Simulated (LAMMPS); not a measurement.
System: Si, space group Fd-3m (No. 227).

Structure:
```
Si
1.0
     0.00000    2.72185    2.72185
     2.72185    0.00000    2.72185
     2.72185    2.72185    0.00000
Si
2
Cartesian
  2.7219 2.7219 2.7219
  4.0828 4.0828 4.0828
```

Method: interatomic potential or force field; energies at scaled volumes of the given cell, shape and fractions fixed unless a setting frees them, counted from the fit's minimum, third-order Birch-Murnaghan fit (LAMMPS 22 Jul 2025 update 4).

method Tersoff; potentials SiO.tersoff.

What does the calculation give for the energy against volume? The volume takes the values 18.95, 19.36, 19.76, 20.16, 20.57, 20.97, 21.37 Å³/atom.

A third-order Birch–Murnaghan fit gives V0 = 20.04 Å³/atom, B0 = 97.7 GPa and B′ = 4.3. The energy is 19.63 meV/atom at volume 18.95 Å³/atom and 24.31 meV/atom at 21.37 Å³/atom; the lowest computed point is at volume 20.16 Å³/atom (0.25 meV/atom), and no other minimum shows.

```json
{"volume (Å³/atom)": "18.95", "energy (meV/atom)": "19.63"}
{"volume (Å³/atom)": "19.36", "energy (meV/atom)": "7.44"}
{"volume (Å³/atom)": "19.76", "energy (meV/atom)": "1.18"}
{"volume (Å³/atom)": "20.16", "energy (meV/atom)": "0.25"}
{"volume (Å³/atom)": "20.57", "energy (meV/atom)": "4.11"}
{"volume (Å³/atom)": "20.97", "energy (meV/atom)": "12.28"}
{"volume (Å³/atom)": "21.37", "energy (meV/atom)": "24.31"}
```

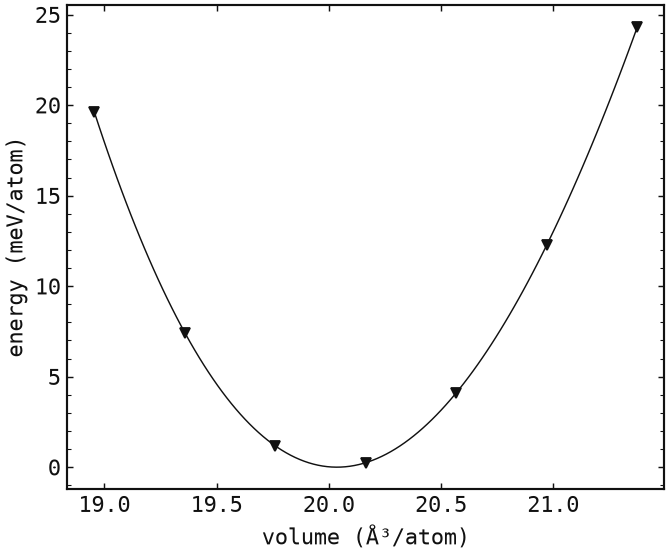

Run time: the LAMMPS run behind this took 0.09 s (wall time) on one thread of Arm Neoverse V1. Command: `lmp -in in.lammps -log none -nocite`. The host was shared with other jobs.
